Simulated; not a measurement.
# CH4FNOSi: a spread of methods and bases

Aim: run CH4FNOSi under a spread of inputs, and see what each costs and gives.

Method: the settings change from run to run; program: unnamed code, Gaussian basis.

## (1) The geometry

The structure was relaxed beforehand with PBE0-D4 in a triple-zeta def2 set.

SMILES `OC1(F)N[SiH2]1`, 9 atoms, charge 0, spin multiplicity 1.

Atoms are counted from 1 here; the program's logs count them from 0.

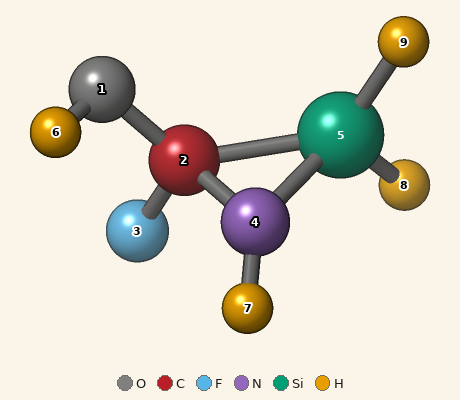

The structure; oxygen grey, carbon red, fluorine blue, nitrogen purple, silicon teal, hydrogen amber; atoms are numbered from 1 in the order of the file.

As a file:

```xyz
9
charge 0, multiplicity 1
O     1.07841    1.46063    0.26882
C     0.60999    0.23498   -0.08581
F     1.55945   -0.42961   -0.84054
N    -0.70322    0.14707   -0.65826
Si   -0.64267   -0.79375    0.79560
H     0.99747    2.05232   -0.49090
H    -0.80648   -0.10570   -1.63118
H    -0.49575   -2.26425    0.71740
H    -1.50860   -0.34798    1.90778
```

## (2) SVWN5/cc-pVTZ

This run has high accuracy.

Contents of in.yaml:

```yaml
crystal:
  periodic: [false, false, false]
  atoms:
    - {symbol: O, position_ang: [1.078413, 1.460633, 0.268817]}
    - {symbol: C, position_ang: [0.609988, 0.234984, -0.085814]}
    - {symbol: F, position_ang: [1.559452, -0.429612, -0.840538]}
    - {symbol: N, position_ang: [-0.703221, 0.147068, -0.658260]}
    - {symbol: Si, position_ang: [-0.642674, -0.793755, 0.795602]}
    - {symbol: H, position_ang: [0.997473, 2.052319, -0.490903]}
    - {symbol: H, position_ang: [-0.806483, -0.105703, -1.631183]}
    - {symbol: H, position_ang: [-0.495751, -2.264254, 0.717402]}
    - {symbol: H, position_ang: [-1.508596, -0.347981, 1.907776]}
basis:
  gaussian: {orbitals: cc-pVTZ}
hamiltonian: {xc: {name: SVWN5}}
accuracy: high
```

On the command line:

```
$ dft run in.yaml --threads 2 --pin off --events-out ev --progress --plain --max-ram 4352MiB
```

The program printed:

```text
Functional definition: SVWN5
  name "SVWN5"
  cite "Dirac, Proc. Camb. Phil. Soc. 26, 376 (1930) doi:10.1017/S0305004100016108"
  cite "Slater, Phys. Rev. 81, 385 (1951) doi:10.1103/PhysRev.81.385"
  cite "Vosko, Wilk & Nusair, Can. J. Phys. 58, 1200 (1980) doi:10.1139/p80-159"
  exchange = slater_x
  correlation = vwn5_c
3741 factors; integrals over basis functions are off by at most 3.4e-9 eV
mean field evaluation 1: about -15139.4589 eV, gradient 8.0e1 eV
mean field evaluation 2: about -15085.4595 eV, gradient 1.6e2 eV
mean field evaluation 4: about -15150.5806 eV, gradient 1.8e1 eV
mean field evaluation 8: about -15151.0653 eV, gradient 4.1e-1 eV
mean field evaluation 16: about -15151.0656 eV, gradient 1.0e-4 eV
mean field -15151.06564449 eV, -556.7913926738 hartree, gradient 2.8e-8 eV, S^2 0.000000; 0 other end points of the search recorded, 0 dependent functions left out
reference -15151.06564813 eV, -556.7913928075 hartree; 24, 24 occupied and 186, 186 virtual orbitals, 3741 factors
Total energy: -15151.06564813 eV, -556.7913928075 hartree
```

Run time: 13 s. Hardware: 2 threads of Arm Neoverse V1, shared host; peak memory 1.1 GiB.

## (3) revPBE0/pcseg-2

Options: a point charge of 2.00 e beside it, the search for lower states set to light.

in.yaml, as its differences from that of step 2:

```diff
@@ -13,4 +13,5 @@
 basis:
-  gaussian: {orbitals: cc-pVTZ}
-hamiltonian: {xc: {name: SVWN5}}
-accuracy: high
+  gaussian: {orbitals: pcseg-2, point_charges: [{charge: 2.00, position_ang: [5.544, -0.685, 0.713]}]}
+hamiltonian: {xc: {name: revPBE0}}
+scf: {lower_state_search: light}
+output: {forces: true}
```

Launched as before.

The program printed:

```text
Functional definition: revPBE0
  name "revPBE0"
  cite "Zhang & Yang, Phys. Rev. Lett. 80, 890 (1998) doi:10.1103/PhysRevLett.80.890"
  cite "Adamo & Barone, J. Chem. Phys. 110, 6158 (1999) doi:10.1063/1.478522"
  cite "Perdew, Burke & Ernzerhof, Phys. Rev. Lett. 77, 3865 (1996) doi:10.1103/PhysRevLett.77.3865"
  parameter a = 0.25
  parameter kappa = 1.245
  parameter beta = 0.06672455060314922
  exchange = (1 - a)*pbe_x(kappa = kappa, mu = beta*pi^2/3) + a*exact_x
  correlation = pbe_c(beta = beta)
1124 factors; their error is unknown
mean field evaluation 1: about -15223.6774 eV, gradient 6.6e1 eV
mean field evaluation 2: about -15212.3751 eV, gradient 9.5e1 eV
mean field evaluation 4: about -15231.5135 eV, gradient 6.3e0 eV
mean field evaluation 8: about -15231.5746 eV, gradient 8.6e-2 eV
mean field evaluation 16: about -15231.6141 eV, gradient 1.3e-4 eV
mean field -15231.61405273 eV, -559.7514920789 hartree, gradient 2.5e-5 eV, S^2 0.000000; 0 other end points of the search recorded, 0 dependent functions left out
the calculation of the forces begins
reference -15231.61409760 eV, -559.7514937280 hartree; 24, 24 occupied and 186, 186 virtual orbitals, 1124 factors
Total energy: -15231.61409760 eV, -559.7514937280 hartree
Atom 0 at     1.078413     1.460633     0.268817 Å, force     0.681266     0.275130    -0.139511 eV/Å
Atom 1 at     0.609988     0.234984    -0.085814 Å, force    -1.346961     0.118165     0.396449 eV/Å
Atom 2 at     1.559452    -0.429612    -0.840538 Å, force     1.276851    -0.458333    -0.501409 eV/Å
Atom 3 at    -0.703221     0.147068    -0.658260 Å, force     0.519752    -0.115029     0.123360 eV/Å
Atom 4 at    -0.642674    -0.793755     0.795602 Å, force    -0.753227    -0.114011     0.135864 eV/Å
Atom 5 at     0.997473     2.052319    -0.490903 Å, force    -0.186518     0.112799     0.104069 eV/Å
Atom 6 at    -0.806483    -0.105703    -1.631183 Å, force    -0.117200     0.084932    -0.007028 eV/Å
Atom 7 at    -0.495751    -2.264254     0.717402 Å, force     0.137679    -0.005324    -0.012424 eV/Å
Atom 8 at    -1.508596    -0.347981     1.907776 Å, force     0.134654     0.015027     0.003480 eV/Å
Dipole moment:    -0.772127    -0.091933    -0.123153 e Å
```

It took 5.5 s on 2 threads of Arm Neoverse V1, shared host; peak memory 0.47 GiB.

Largest force 1.446 eV/Å, dipole 3.78 D.

## (4) LC-wPBE/def2-SVP

Options: density fitting with def2-universal-jkfit.

in.yaml, as its differences from that of step 3:

```diff
@@ -13,5 +13,3 @@
 basis:
-  gaussian: {orbitals: pcseg-2, point_charges: [{charge: 2.00, position_ang: [5.544, -0.685, 0.713]}]}
-hamiltonian: {xc: {name: revPBE0}}
-scf: {lower_state_search: light}
-output: {forces: true}
+  gaussian: {orbitals: def2-SVP, fitting: {mean_field: def2-universal-jkfit}}
+hamiltonian: {xc: {name: LC-wPBE}}
```

Same command.

The program printed:

```text
Functional definition: LC-wPBE
  name "LC-wPBE"
  cite "Vydrov & Scuseria, J. Chem. Phys. 125, 234109 (2006) doi:10.1063/1.2409292"
  cite "Heyd & Scuseria, J. Chem. Phys. 120, 7274 (2004) doi:10.1063/1.1668634"
  cite "Ernzerhof & Perdew, J. Chem. Phys. 109, 3313 (1998) doi:10.1063/1.476928"
  cite "Perdew, Burke & Ernzerhof, Phys. Rev. Lett. 77, 3865 (1996) doi:10.1103/PhysRevLett.77.3865"
  parent pbe
  parameter omega = 0.4/bohr
  exchange = pbe_x_sr(omega) + exact_x_lr(omega)
  correlation = pbe_c
506 factors; integrals over basis functions are off by at most 3.4e-1 eV
506 factors; integrals over basis functions are off by at most 2.0e-6 eV
mean field evaluation 1: about -15212.5516 eV, gradient 5.2e1 eV
mean field evaluation 2: about -15213.7068 eV, gradient 4.7e1 eV
mean field evaluation 4: about -15217.6296 eV, gradient 1.4e0 eV
mean field evaluation 8: about -15217.6364 eV, gradient 4.3e-2 eV
mean field -15217.63637519 eV, -559.2378219037 hartree, gradient 5.9e-5 eV, S^2 0.000000; 0 other end points of the search recorded, 0 dependent functions left out
reference -15217.63637519 eV, -559.2378219039 hartree; 24, 24 occupied and 70, 70 virtual orbitals, 506 factors
Total energy: -15217.63637519 eV, -559.2378219039 hartree
```

It took 1.4 s on 2 threads of Arm Neoverse V1, shared host.

## (5) B3LYP/6-31G*

Set apart from the defaults: a point charge of -1.00 e beside it, D4 dispersion.

in.yaml, as its differences from that of step 4:

```diff
@@ -13,3 +13,4 @@
 basis:
-  gaussian: {orbitals: def2-SVP, fitting: {mean_field: def2-universal-jkfit}}
-hamiltonian: {xc: {name: LC-wPBE}}
+  gaussian: {orbitals: "6-31G*", point_charges: [{charge: -1.00, position_ang: [4.166, -0.862, -0.598]}]}
+hamiltonian: {xc: {name: B3LYP}, dispersion: d4}
+output: {forces: true}
```

Same command.

The program printed:

```text
Functional definition: B3LYP
  name "B3LYP"
  cite "Stephens, Devlin, Chabalowski & Frisch, J. Phys. Chem. 98, 11623 (1994) doi:10.1021/j100096a001"
  cite "Becke, Phys. Rev. A 38, 3098 (1988) doi:10.1103/PhysRevA.38.3098"
  cite "Lee, Yang & Parr, Phys. Rev. B 37, 785 (1988) doi:10.1103/PhysRevB.37.785"
  cite "Vosko, Wilk & Nusair, Can. J. Phys. 58, 1200 (1980) doi:10.1139/p80-159"
  parameter a0 = 0.2
  parameter ax = 0.72
  parameter ac = 0.81
  exchange = (1 - a0 - ax)*slater_x + ax*b88_x + a0*exact_x
  correlation = (1 - ac)*vwn_rpa_c + ac*lyp_c
829 factors; integrals over basis functions are off by at most 8.4e-4 eV
mean field evaluation 1: about -15224.0495 eV, gradient 6.3e1 eV
mean field evaluation 2: about -15210.5988 eV, gradient 9.8e1 eV
mean field evaluation 4: about -15231.4107 eV, gradient 6.5e0 eV
mean field evaluation 8: about -15231.7025 eV, gradient 2.7e-1 eV
mean field evaluation 16: about -15231.7026 eV, gradient 9.4e-5 eV
mean field -15231.70262754 eV, -559.7547471431 hartree, gradient 2.4e-5 eV, S^2 0.000000; 0 other end points of the search recorded, 0 dependent functions left out
the calculation of the forces begins
reference -15231.70283592 eV, -559.7547548012 hartree; 24, 24 occupied and 63, 63 virtual orbitals, 829 factors
Total energy: -15231.98758986 eV, -559.7652193152 hartree
Atom 0 at     1.078413     1.460633     0.268817 Å, force    -0.220810     0.447247     0.808135 eV/Å
Atom 1 at     0.609988     0.234984    -0.085814 Å, force     1.375983    -0.585339    -0.775320 eV/Å
Atom 2 at     1.559452    -0.429612    -0.840538 Å, force    -0.610679     0.148732     0.389867 eV/Å
Atom 3 at    -0.703221     0.147068    -0.658260 Å, force    -0.838472     0.498603    -0.288706 eV/Å
Atom 4 at    -0.642674    -0.793755     0.795602 Å, force     0.318880    -0.283320     0.361248 eV/Å
Atom 5 at     0.997473     2.052319    -0.490903 Å, force     0.102736     0.078079    -0.386748 eV/Å
Atom 6 at    -0.806483    -0.105703    -1.631183 Å, force     0.096662    -0.147421    -0.226496 eV/Å
Atom 7 at    -0.495751    -2.264254     0.717402 Å, force    -0.097590    -0.077703     0.063844 eV/Å
Atom 8 at    -1.508596    -0.347981     1.907776 Å, force    -0.196631    -0.038970     0.091974 eV/Å
Dipole moment:    -0.006270    -0.113943    -0.281682 e Å
```

Run time: 2 s. Hardware: 2 threads of Arm Neoverse V1, shared host.

Largest force 1.684 eV/Å, dipole 1.46 D.

## (6) B3LYP/def2-TZVPD

in.yaml, as its differences from that of step 5:

```diff
@@ -13,4 +13,3 @@
 basis:
-  gaussian: {orbitals: "6-31G*", point_charges: [{charge: -1.00, position_ang: [4.166, -0.862, -0.598]}]}
-hamiltonian: {xc: {name: B3LYP}, dispersion: d4}
-output: {forces: true}
+  gaussian: {orbitals: def2-TZVPD}
+hamiltonian: {xc: {name: B3LYP}}
```

The command is unchanged.

The program printed:

```text
Functional definition: B3LYP
  name "B3LYP"
  cite "Stephens, Devlin, Chabalowski & Frisch, J. Phys. Chem. 98, 11623 (1994) doi:10.1021/j100096a001"
  cite "Becke, Phys. Rev. A 38, 3098 (1988) doi:10.1103/PhysRevA.38.3098"
  cite "Lee, Yang & Parr, Phys. Rev. B 37, 785 (1988) doi:10.1103/PhysRevB.37.785"
  cite "Vosko, Wilk & Nusair, Can. J. Phys. 58, 1200 (1980) doi:10.1139/p80-159"
  parameter a0 = 0.2
  parameter ax = 0.72
  parameter ac = 0.81
  exchange = (1 - a0 - ax)*slater_x + ax*b88_x + a0*exact_x
  correlation = (1 - ac)*vwn_rpa_c + ac*lyp_c
1227 factors; their error is unknown
mean field evaluation 1: about -15226.9301 eV, gradient 7.4e1 eV
mean field evaluation 2: about -15203.3051 eV, gradient 1.2e2 eV
mean field evaluation 4: about -15236.4125 eV, gradient 1.0e1 eV
mean field evaluation 8: about -15236.5713 eV, gradient 1.6e-1 eV
mean field evaluation 16: about -15236.5782 eV, gradient 1.7e-4 eV
mean field -15236.57815292 eV, -559.9339193961 hartree, gradient 3.1e-5 eV, S^2 0.000000; 0 other end points of the search recorded, 0 dependent functions left out
reference -15236.57844554 eV, -559.9339301496 hartree; 24, 24 occupied and 209, 209 virtual orbitals, 1227 factors
Total energy: -15236.57844554 eV, -559.9339301496 hartree
```

Wall time 5.5 s (2 threads of Arm Neoverse V1, shared host).

## (7) r2SCAN/6-31G

This run has a grid of angular degree 23, D4 dispersion.

in.yaml, as its differences from that of step 6:

```diff
@@ -13,3 +13,3 @@
 basis:
-  gaussian: {orbitals: def2-TZVPD}
-hamiltonian: {xc: {name: B3LYP}}
+  gaussian: {orbitals: 6-31G, final_grid: {core_spheres: 8, valence_spheres: 7, degree: 23}}
+hamiltonian: {xc: {name: r2SCAN}, dispersion: d4}
```

Same command.

The program printed:

```text
Functional definition: r2SCAN
  name "r2SCAN"
  cite "Furness, Kaplan, Ning, Perdew & Sun, J. Phys. Chem. Lett. 11, 8208 (2020) doi:10.1021/acs.jpclett.0c02405"
  cite "Furness, Kaplan, Ning, Perdew & Sun, J. Phys. Chem. Lett. 11, 9248 (2020) doi:10.1021/acs.jpclett.0c03077"
  parent r2scan
  parameter k0 = 0.174
  parameter k1 = 0.065
  parameter a1 = 4.9479
  exchange = r2scan_x(k0 = k0, k1 = k1, a1 = a1)
  correlation = r2scan_c
677 factors; integrals over basis functions are off by at most 2.3e-4 eV
mean field evaluation 1: about -15216.3664 eV, gradient 6.2e1 eV
mean field evaluation 2: about -15194.8259 eV, gradient 1.1e2 eV
mean field evaluation 4: about -15223.7657 eV, gradient 8.9e0 eV
mean field evaluation 8: about -15223.8779 eV, gradient 3.5e-1 eV
mean field evaluation 16: about -15223.8782 eV, gradient 4.0e-5 eV
mean field -15223.87824551 eV, -559.4672064073 hartree, gradient 4.0e-5 eV, S^2 0.000000; 0 other end points of the search recorded, 0 dependent functions left out
reference -15223.87825421 eV, -559.4672067268 hartree; 24, 24 occupied and 33, 33 virtual orbitals, 677 factors
Total energy: -15223.91960429 eV, -559.4687263144 hartree
```

Run time: 1.1 s. Hardware: 2 threads of Arm Neoverse V1, shared host.

## (8) PBE-QIDH/def2-mTZVP

Options: finite nuclei, relativity set to scalar, high accuracy.

in.yaml, as its differences from that of step 7:

```diff
@@ -13,3 +13,5 @@
 basis:
-  gaussian: {orbitals: 6-31G, final_grid: {core_spheres: 8, valence_spheres: 7, degree: 23}}
-hamiltonian: {xc: {name: r2SCAN}, dispersion: d4}
+  gaussian: {orbitals: def2-mTZVP, nuclear_model: gaussian}
+hamiltonian: {xc: {name: PBE-QIDH}, pseudopotentials: {relativity: scalar}}
+accuracy: high
+output: {forces: true}
```

The command is unchanged.

The program printed:

```text
Functional definition: PBE-QIDH
  name "PBE-QIDH"
  cite "Brémond, Sancho-García, Pérez-Jiménez & Adamo, J. Chem. Phys. 141, 031101 (2014) doi:10.1063/1.4890314"
  cite "Perdew, Burke & Ernzerhof, Phys. Rev. Lett. 77, 3865 (1996) doi:10.1103/PhysRevLett.77.3865"
  parameter a = 3^(-1/3)
  parameter c = 1/3
  exchange = (1 - a)*pbe_x + a*exact_x
  correlation = (1 - c)*pbe_c + c*(mp2_os + mp2_ss)
2329 factors; integrals over basis functions are off by at most 3.9e-9 eV
mean field evaluation 1: about -15225.6695 eV, gradient 5.0e1 eV
mean field evaluation 2: about -15225.7384 eV, gradient 5.0e1 eV
mean field evaluation 4: about -15230.2835 eV, gradient 3.3e0 eV
mean field evaluation 8: about -15230.3174 eV, gradient 3.4e-1 eV
mean field evaluation 16: about -15230.3177 eV, gradient 3.1e-4 eV
mean field -15230.31770315 eV, -559.7038521107 hartree, gradient 3.2e-8 eV, S^2 0.000000; 0 other end points of the search recorded, 0 dependent functions left out
9 core orbitals not correlated: weight in the atoms' cores, before any rotation towards them, 1.000 or more for the frozen orbitals, at most 0.000 for the correlated occupied ones
reference -15230.31770431 eV, -559.7038521533 hartree; 15, 15 occupied and 91, 91 virtual orbitals, 2329 factors
second order -24.14262951 eV of doubles, -0.00000000 eV of singles
the calculation of the forces begins
Total energy: -15238.36524748 eV, -559.9995939100 hartree
Relativity: scalar
Atom 0 at     1.078413     1.460633     0.268817 Å, force     0.017960     0.025352    -0.035158 eV/Å
Atom 1 at     0.609988     0.234984    -0.085814 Å, force    -0.151580    -0.083544    -0.016981 eV/Å
Atom 2 at     1.559452    -0.429612    -0.840538 Å, force     0.004613     0.019367    -0.000693 eV/Å
Atom 3 at    -0.703221     0.147068    -0.658260 Å, force     0.080835     0.057741    -0.025508 eV/Å
Atom 4 at    -0.642674    -0.793755     0.795602 Å, force    -0.093863    -0.076519     0.074092 eV/Å
Atom 5 at     0.997473     2.052319    -0.490903 Å, force    -0.019570    -0.035399     0.028693 eV/Å
Atom 6 at    -0.806483    -0.105703    -1.631183 Å, force     0.043847    -0.001585     0.057398 eV/Å
Atom 7 at    -0.495751    -2.264254     0.717402 Å, force    -0.002157     0.152989     0.024304 eV/Å
Atom 8 at    -1.508596    -0.347981     1.907776 Å, force     0.119916    -0.058402    -0.106147 eV/Å
Dipole moment:    -0.385741    -0.136437    -0.114459 e Å
```

It took 23 s on 2 threads of Arm Neoverse V1, shared host; peak memory 0.57 GiB.

Largest force 0.174 eV/Å, dipole 2.04 D.

## (9) rPW86-PBE/def2-TZVPD

This run has multiplicity 3, D3(BJ) with three-body dispersion.

in.yaml, as its differences from that of step 8:

```diff
@@ -13,5 +13,5 @@
 basis:
-  gaussian: {orbitals: def2-mTZVP, nuclear_model: gaussian}
-hamiltonian: {xc: {name: PBE-QIDH}, pseudopotentials: {relativity: scalar}}
-accuracy: high
+  gaussian: {orbitals: def2-TZVPD}
+magnetization: {spin_polarized: true, initial_magnetization: 2}
+hamiltonian: {xc: {name: rPW86-PBE}, dispersion: d3bjatm}
 output: {forces: true}
```

The command is unchanged.

The program printed:

```text
Functional definition: rPW86-PBE
  name "rPW86-PBE"
  cite "Murray, Lee & Langreth, J. Chem. Theory Comput. 5, 2754 (2009) doi:10.1021/ct900365q"
  cite "Perdew, Burke & Ernzerhof, Phys. Rev. Lett. 77, 3865 (1996) doi:10.1103/PhysRevLett.77.3865"
  parent pbe
  exchange = rpw86_x
  correlation = pbe_c
1213 factors; their error is unknown
mean field evaluation 1: about -15241.6460 eV, gradient 5.6e1 eV
mean field evaluation 2: about -15195.9966 eV, gradient 1.1e2 eV
mean field evaluation 4: about -15251.0833 eV, gradient 2.2e1 eV
mean field evaluation 8: about -15253.2043 eV, gradient 4.6e-1 eV
mean field evaluation 16: about -15253.1883 eV, gradient 2.6e-3 eV
mean field evaluation 32: about -15252.2534 eV, gradient 6.6e0 eV
mean field -15253.18827345 eV, -560.5443300668 hartree, gradient 8.5e-5 eV, S^2 2.005786; 6 other end points of the search recorded, 0 dependent functions left out
the calculation of the forces begins
reference -15253.18842000 eV, -560.5443354526 hartree; 25, 23 occupied and 208, 210 virtual orbitals, 1213 factors
Total energy: -15253.35715012 eV, -560.5505361701 hartree
Atom 0 at     1.078413     1.460633     0.268817 Å, force     0.270669    -0.722546     1.195363 eV/Å
Atom 1 at     0.609988     0.234984    -0.085814 Å, force     2.254335     3.109088    -3.197268 eV/Å
Atom 2 at     1.559452    -0.429612    -0.840538 Å, force     0.252913    -0.393617    -0.117186 eV/Å
Atom 3 at    -0.703221     0.147068    -0.658260 Å, force     0.294825     1.291201    -0.243637 eV/Å
Atom 4 at    -0.642674    -0.793755     0.795602 Å, force    -2.916425    -3.889049     4.132707 eV/Å
Atom 5 at     0.997473     2.052319    -0.490903 Å, force    -0.313325     0.731565    -0.584327 eV/Å
Atom 6 at    -0.806483    -0.105703    -1.631183 Å, force     0.191918    -0.615934    -0.742400 eV/Å
Atom 7 at    -0.495751    -2.264254     0.717402 Å, force    -0.080121     0.092694    -0.329860 eV/Å
Atom 8 at    -1.508596    -0.347981     1.907776 Å, force     0.045212     0.396598    -0.113391 eV/Å
Dipole moment:     0.039851     0.371468    -0.515117 e Å
```

Wall time 30 s (2 threads of Arm Neoverse V1, shared host); peak memory 0.61 GiB.

Largest force 6.380 eV/Å, dipole 3.06 D, ⟨S²⟩ 2.006.

## (10) All runs side by side

| level | charge | multiplicity | geometry | functions | energy (eV) | time |
| --- | --- | --- | --- | --- | --- | --- |
| SVWN5/cc-pVTZ | 0 | 1 | relaxed | 210 | -15151.066 | 13 s |
| revPBE0/pcseg-2 | 0 | 1 | relaxed, point charge | 210 | -15231.614 | 5.5 s |
| LC-wPBE/def2-SVP | 0 | 1 | relaxed | 94 | -15217.636 | 1.4 s |
| B3LYP/6-31G* | 0 | 1 | relaxed, point charge | 87 | -15231.988 | 2 s |
| B3LYP/def2-TZVPD | 0 | 1 | relaxed | 233 | -15236.578 | 5.5 s |
| r2SCAN/6-31G | 0 | 1 | relaxed | 57 | -15223.920 | 1.1 s |
| PBE-QIDH/def2-mTZVP | 0 | 1 | relaxed | 115 | -15238.365 | 23 s |
| rPW86-PBE/def2-TZVPD | 0 | 3 | relaxed | 233 | -15253.357 | 30 s |

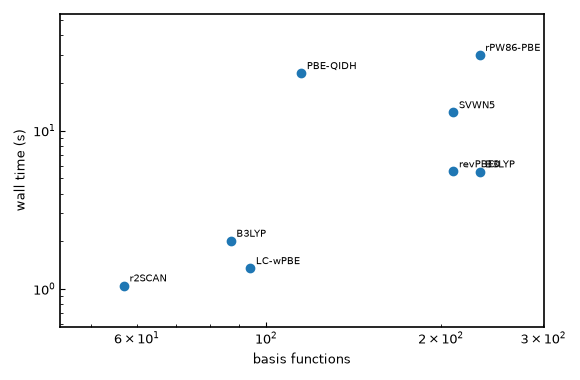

Wall time against the number of basis functions (shared host).

## (11) Results

```
                                         quantity                       value
                                             runs                           8
                                         quickest         r2SCAN/6-31G, 1.1 s
                                          slowest  rPW86-PBE/def2-TZVPD, 30 s
spread of total energies, same state and geometry                     87.3 eV
```

**Reading.** Run time spans a factor of 29, from r2SCAN/6-31G to rPW86-PBE/def2-TZVPD. The jobs differ in tasks and options as well as level. Total energies at one charge and spin differ by 87 eV between levels, so only differences within one level mean anything. Some of these runs are scalar-relativistic and others not, which shifts the totals of all-electron atoms past neon by eV; core potentials, where a basis has them, take the core out of the total altogether. At the PBE0-D4/def2-TZVP geometry and in the same state, runs without warnings or point charges leave forces up to 0.17 eV/Å (PBE-QIDH/def2-mTZVP).
